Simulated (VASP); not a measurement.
System: CdS (Hawleyite), space group F-43m.

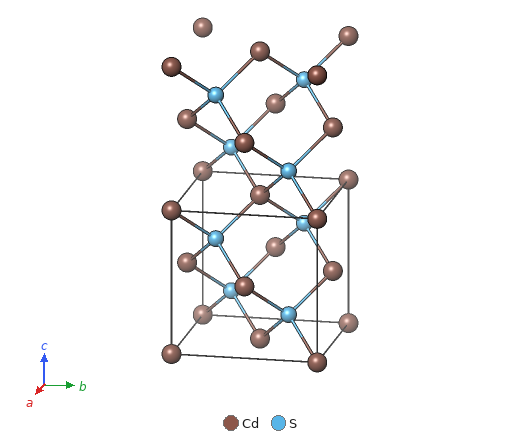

The structure (cadmium brown, sulfur blue). Bonds to atoms that aren't drawn are left out. 1×1×2 conventional cells are drawn. Some periodic images of atoms are drawn too.

```
Cd S
1.0
     0.00000    2.91650    2.91650
     2.91650    0.00000    2.91650
     2.91650    2.91650    0.00000
Cd S
1 1
Direct
  0.00000 0.00000 0.00000
  0.75000 0.75000 0.75000
```

Computed with VASP 6.6.1: LDA; plane waves and PAW (Cd, S). Settings: PAW datasets (Cd, S), PAW release PBE 64, 10×10×10 k-mesh, ENCUT 400 eV, ISMEAR 0, SIGMA 0.05 eV. Independent particles: no excitons, no quasiparticle shift.

Absorption under the direct gap is the tail of the CSHIFT broadening, and fine structure depends on the mesh.

Q: What does the calculation give for the imaginary dielectric function against photon energy?

Light drives vertical transitions, so the absorption sets in only above the least direct gap, 0.88 eV, apart from the broadening. Distinct peaks of the imaginary dielectric function, xx stand at 1.67, 3.68, 4.04, 5.88 and 7.44 eV; the one at 5.88 eV is strongest.

The imaginary dielectric function, xx has structure finer than the step of the table below, so its rows give means over 1 eV, whole bins alone (the curve runs from 0 to 25.0 eV). Peaks (eV: height): 0.9: 2.58, 1.7: 3.39, 3.7: 6.58, 4.0: 6.50, 5.9: 10.0, 7.4: 8.67.

Table of imaginary dielectric function, xx by photon energy; means over each step:

| photon energy (eV) | imaginary dielectric function, xx |
| --- | --- |
| 1 | 1.04 |
| 2 | 1.96 |
| 3 | 3.06 |
| 4 | 5.19 |
| 5 | 5.67 |
| 6 | 8.23 |
| 7 | 7.22 |
| 8 | 5.55 |
| 9 | 2.49 |
| 10 | 1.73 |
| 11 | 1.66 |
| 12 | 1.26 |
| 13 | 0.906 |
| 14 | 1.04 |
| 15 | 0.741 |
| 16 | 0.599 |
| 17 | 0.579 |
| 18 | 0.435 |
| 19 | 0.404 |
| 20 | 0.558 |
| 21 | 0.418 |
| 22 | 0.341 |
| 23 | 0.325 |
| 24 | 0.293 |

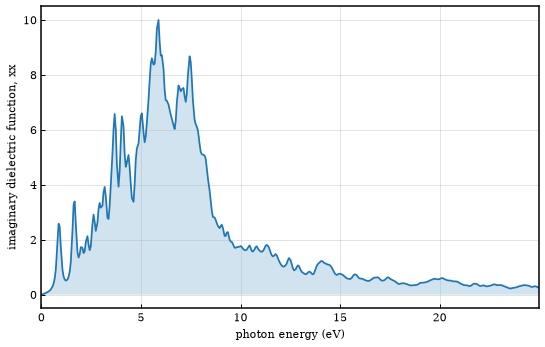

Imaginary dielectric function, xx against photon energy.

The run (VASP, SCF and optical response, LDA, CdS, 2 atoms, k-mesh 10×10×10, cutoff 400 eV) took 13 s on 4 MPI ranks of Intel Xeon Platinum 8259CL at 2.50GHz (Skylake/Cascade Lake), shared host.

[Lines on the potential files, build, host, timing and source positions are cut from VASP's logs without a mark.]

[Logs are printed without paths, hosts, clocks, repeated set-up lines and the standing remarks that a program may print on its own settings, such as how far it seeks lower states.]

[Hosts, paths, dates, database ids (printed as entryN), source tags and the programs' standing remarks are cut or masked in the printed files.]
